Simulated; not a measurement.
**H₃S+ (singlet): correlated methods under varied settings at distance S1–H2 = 1.091 Å**

Aim: run H₃S+ (singlet) at one geometry under a spread of methods and options, and see what each costs and gives.

Program: an electronic-structure code, Gaussian basis. Level of theory: the settings change from run to run. These are calculated values, not measurements.

13 further runs of the same task are left out: 12 that didn't finish, 1 set aside as unsound or not needed.

### 1 What is computed

The geometry derives from a PBE0/def2-TZVP stationary point (not a proven minimum). One bond is set to the value named and the two fragments are kept rigid.

4 atoms, charge 1, spin multiplicity 1.

Atoms are counted from 1 here; the program's logs count them from 0.

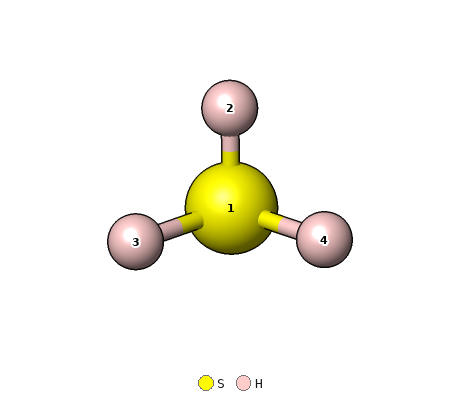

The geometry (sulfur yellow, hydrogen pink); atoms are numbered from 1 in the order of the file.

### 2 CISD/def2-TZVP

in.yaml reads:

```yaml
crystal:
  periodic: [false, false, false]
  atoms:
    - {symbol: S, position_ang: [0.006809, 0.000075, -0.058336]}
    - {symbol: H, position_ang: [0.925690, 0.009845, 0.529748]}
    - {symbol: H, position_ang: [-0.581739, 0.987530, 0.663077]}
    - {symbol: H, position_ang: [-0.560558, -0.999758, 0.662997]}
basis:
  gaussian: {orbitals: def2-TZVP}
total_charge: 1
correlation: {active_space: {ras: {orbitals: [4, 0, 46], electrons: 8, max_holes: 2, max_particles: 2}, fixed_orbitals: true}}
accuracy: high
scf: {lower_state_search: full}
output: {forces: true}
```

On the command line:

```
dft run in.yaml --threads 1 --pin off --events-out ev --progress --plain --max-ram 2393MiB
```

The log of the run:

```text
Functional definition: HF
  name "HF"
  cite "Fock, Z. Phys. 61, 126 (1930) doi:10.1007/BF01340294"
  parent pbe
  exchange = exact_x
  correlation = 0
947 factors; integrals over basis functions are off by at most 3.7e-9 eV
mean field evaluation 1: about -10854.5793 eV, gradient 1.8e1 eV
mean field evaluation 2: about -10854.5814 eV, gradient 1.8e1 eV
mean field evaluation 4: about -10855.6387 eV, gradient 1.9e0 eV
mean field evaluation 8: about -10855.6642 eV, gradient 1.3e-5 eV
mean field evaluation 16: about -10855.6642 eV, gradient 1.9e-8 eV
mean field -10855.66416036 eV, -398.9382996596 hartree, gradient 1.9e-8 eV, S^2 0.000000; 0 other end points of the search recorded, 0 dependent functions left out
reference -10855.66416036 eV, -398.9382996596 hartree; 9, 9 occupied and 46, 46 virtual orbitals, 947 factors
state -10860.90812629 eV, -399.1310118533 hartree
the calculation of the forces begins
Total energy: -10860.90812629 eV, -399.1310118533 hartree
Atom 0 at     0.006809     0.000075    -0.058336 Å, force   -11.677878    -0.124189    -6.872493 eV/Å
Atom 1 at     0.925690     0.009845     0.529748 Å, force    11.655621     0.123937     7.243633 eV/Å
Atom 2 at    -0.581739     0.987530     0.663077 Å, force     0.012032    -0.084680    -0.185574 eV/Å
Atom 3 at    -0.560558    -0.999758     0.662997 Å, force     0.010225     0.084933    -0.185567 eV/Å
Dipole moment:    -0.049655    -0.000541     0.299403 e Å
```

Run time: 9.6 s. Hardware: 1 thread of AMD EPYC, shared host; peak memory 0.28 GiB.

From the report: 23,635 determinants.

### 3 CCSD on RHF/cc-pVTZ

in.yaml reads:

```yaml
crystal:
  periodic: [false, false, false]
  atoms:
    - {symbol: S, position_ang: [0.006809, 0.000075, -0.058336]}
    - {symbol: H, position_ang: [0.925690, 0.009845, 0.529748]}
    - {symbol: H, position_ang: [-0.581739, 0.987530, 0.663077]}
    - {symbol: H, position_ang: [-0.560558, -0.999758, 0.662997]}
basis:
  gaussian: {orbitals: cc-pVTZ}
total_charge: 1
magnetization: {spin_polarized: false}
correlation: {method: ccsd, electrons: valence, diis_vectors: 12}
accuracy: high
output: {forces: true}
```

Same command.

The log of the run:

```text
Functional definition: HF
  name "HF"
  cite "Fock, Z. Phys. 61, 126 (1930) doi:10.1007/BF01340294"
  parent pbe
  exchange = exact_x
  correlation = 0
1288 factors; integrals over basis functions are off by at most 3.3e-9 eV
mean field evaluation 1: about -10854.7252 eV, gradient 1.7e1 eV
mean field evaluation 2: about -10854.7282 eV, gradient 1.7e1 eV
mean field evaluation 4: about -10855.7623 eV, gradient 1.7e0 eV
mean field evaluation 8: about -10855.7837 eV, gradient 7.4e-6 eV
mean field evaluation 16: about -10855.7600 eV, gradient 1.7e0 eV
mean field -10855.78369156 eV, -398.9426923503 hartree, gradient 2.0e-8 eV, S^2 0.000000; 0 other end points of the search recorded, 0 dependent functions left out
5 core orbitals not correlated: weight in the atoms' cores, before any rotation towards them, 1.000 or more for the frozen orbitals, at most 0.000 for the correlated occupied ones
reference -10855.78369156 eV, -398.9426923503 hartree; 4, 4 occupied and 67, 67 virtual orbitals, 1288 factors
second order -5.06890869 eV of doubles, -0.00000000 eV of singles
cycle   1  -5.60710442 eV  change   -5.4e-1 eV  update   4.9e-2
cycle   2  -5.78792396 eV  change   -1.8e-1 eV  update   1.6e-2
cycle   3  -5.79549807 eV  change   -7.6e-3 eV  update   3.8e-3
cycle   4  -5.79403544 eV  change    1.5e-3 eV  update   1.1e-3
cycle   5  -5.79375419 eV  change    2.8e-4 eV  update   2.8e-4
cycle   6  -5.79379485 eV  change   -4.1e-5 eV  update   8.0e-5
cycle   7  -5.79379471 eV  change    1.4e-7 eV  update   2.2e-5
cycle   8  -5.79379445 eV  change    2.5e-7 eV  update   6.6e-6
cycle   9  -5.79379359 eV  change    8.6e-7 eV  update   1.8e-6
cycle  10  -5.79379454 eV  change   -9.5e-7 eV  update   4.2e-7
cycle  11  -5.79379452 eV  change    1.8e-8 eV  update   1.0e-7
cycle  12  -5.79379457 eV  change   -4.8e-8 eV  update   3.4e-8
cycle  13  -5.79379457 eV  change   -1.5e-9 eV  update   1.8e-8
cycle  14  -5.79379458 eV  change   -7.7e-9 eV  update   1.4e-8
cycle  15  -5.79379391 eV  change    6.7e-7 eV  update   1.4e-7
cycle  16  -5.79379379 eV  change    1.2e-7 eV  update   3.9e-8
cycle  17  -5.79379378 eV  change    5.6e-9 eV  update   8.8e-9
cycle  18  -5.79379379 eV  change   -1.1e-8 eV  update   2.7e-9
cycle  19  -5.79379379 eV  change   -1.1e-9 eV  update  5.7e-10
cycle  20  -5.79379379 eV  change   4.6e-10 eV  update  1.6e-10
the calculation of the forces begins
Total energy: -10861.57748535 eV, -399.1556103450 hartree
Atom 0 at     0.006809     0.000075    -0.058336 Å, force   -11.605626    -0.123414    -6.984354 eV/Å
Atom 1 at     0.925690     0.009845     0.529748 Å, force    11.641641     0.123787     7.253249 eV/Å
Atom 2 at    -0.581739     0.987530     0.663077 Å, force    -0.017541    -0.043971    -0.134449 eV/Å
Atom 3 at    -0.560558    -0.999758     0.662997 Å, force    -0.018474     0.043598    -0.134446 eV/Å
Dipole moment:    -0.048693    -0.000531     0.297497 e Å
```

It took 25 s on 1 thread of AMD EPYC, shared host; peak memory 0.38 GiB.

From the report: correlation -5.7938 eV; T1 0.010; largest double amplitude 0.05.

### 4 CCSDT(Q) on UHF/def2-SVP

Changes to in.yaml since step 3:

```diff
@@ -8,7 +8,7 @@
 basis:
-  gaussian: {orbitals: cc-pVTZ}
+  gaussian: {orbitals: def2-SVP, fitting: {mean_field: def2-universal-jkfit}}
 total_charge: 1
-magnetization: {spin_polarized: false}
-correlation: {method: ccsd, electrons: valence, diis_vectors: 12}
-accuracy: high
+magnetization: {spin_polarized: true, initial_magnetization: 0}
+correlation: {method: ccsdt_q, electrons: valence, diis_vectors: 4}
+scf: {lower_state_search: off}
 output: {forces: true}
```

The command is unchanged.

The log of the run:

```text
Functional definition: HF
  name "HF"
  cite "Fock, Z. Phys. 61, 126 (1930) doi:10.1007/BF01340294"
  parent pbe
  exchange = exact_x
  correlation = 0
these checks for a lower state are left out or cut short: starts, cluster_reference, orbital_swaps, neighbouring_geometries, increment
182 factors; integrals over basis functions are off by at most 3.3e-1 eV
mean field evaluation 1: about -10850.8037 eV, gradient 1.1e1 eV
mean field evaluation 2: about -10851.6386 eV, gradient 3.3e0 eV
mean field evaluation 4: about -10851.7224 eV, gradient 1.2e-1 eV
mean field -10851.72254565 eV, -398.7934479908 hartree, gradient 9.5e-7 eV, S^2 0.000000; 0 other end points of the search recorded, 0 dependent functions left out
5 core orbitals not correlated: weight in the atoms' cores, before any rotation towards them, 1.000 or more for the frozen orbitals, at most 0.000 for the correlated occupied ones
reference -10851.72254565 eV, -398.7934479908 hartree; 4, 4 occupied and 24, 24 virtual orbitals, 182 factors
second order -3.94598070 eV of doubles, -0.00000000 eV of singles
cycle   1  -4.47434449 eV  change   -5.3e-1 eV  update   5.2e-2
cycle   2  -4.73856652 eV  change   -2.6e-1 eV  update   1.9e-2
cycle   3  -4.75726546 eV  change   -1.9e-2 eV  update   5.1e-3
cycle   4  -4.75692865 eV  change    3.4e-4 eV  update   1.7e-3
cycle   5  -4.75658843 eV  change    3.4e-4 eV  update   4.2e-4
cycle   6  -4.75643355 eV  change    1.5e-4 eV  update   1.2e-4
cycle   7  -4.75648616 eV  change   -5.3e-5 eV  update   4.4e-5
cycle   8  -4.75651792 eV  change   -3.2e-5 eV  update   1.6e-5
cycle   9  -4.75652985 eV  change   -1.2e-5 eV  update   3.8e-6
cycle  10  -4.75652849 eV  change    1.4e-6 eV  update   1.2e-6
cycle  11  -4.75652838 eV  change    1.2e-7 eV  update   4.9e-7
perturbative correction -0.00444416 eV, -0.0001633199 hartree
the calculation of the forces begins
mean field evaluation 8: about -10851.7225 eV, gradient 9.5e-7 eV
Total energy: -10856.48351818 eV, -398.9684105044 hartree
Atom 0 at     0.006809     0.000075    -0.058336 Å, force   -12.161633    -0.129321    -7.478442 eV/Å
Atom 1 at     0.925690     0.009845     0.529748 Å, force    12.290700     0.130689     7.654187 eV/Å
Atom 2 at    -0.581739     0.987530     0.663077 Å, force    -0.065064     0.049091    -0.087870 eV/Å
Atom 3 at    -0.560558    -0.999758     0.662997 Å, force    -0.064003    -0.050459    -0.087875 eV/Å
Dipole moment:    -0.046891    -0.000514     0.341432 e Å
Checks for a lower state left out: starts, cluster_reference, orbital_swaps, neighbouring_geometries, increment
```

Wall time 66 s (1 thread of AMD EPYC, shared host); peak memory 0.44 GiB.

From the report: ⟨S²⟩ of the determinant 0.000 (pure singlet: 0.00); correlation -4.7610 eV; T1 0.008; largest double amplitude 0.06.

### 5 The runs in one table

| level | correlated | functions | energy (eV) | time |
| --- | --- | --- | --- | --- |
| CISD/def2-TZVP | valence | 55 | -10860.9081 | 9.6 s |
| CCSD on RHF/cc-pVTZ | valence | 76 | -10861.5775 | 25 s |
| CCSDT(Q) on UHF/def2-SVP | valence | 33 | -10856.4835 | 66 s |

### 6 Summary of results

| quantity | value |
| --- | --- |
| runs | 3 |
| quickest | CISD/def2-TZVP, 9.6 s |
| slowest | CCSDT(Q) on UHF/def2-SVP, 66 s |

What this shows: Total energies in different bases, with other cores or another treatment of relativity can't be set against each other. CCSDT(Q) on UHF/def2-SVP took 7 times as long as CISD/def2-TZVP; the jobs differ in more than the method.
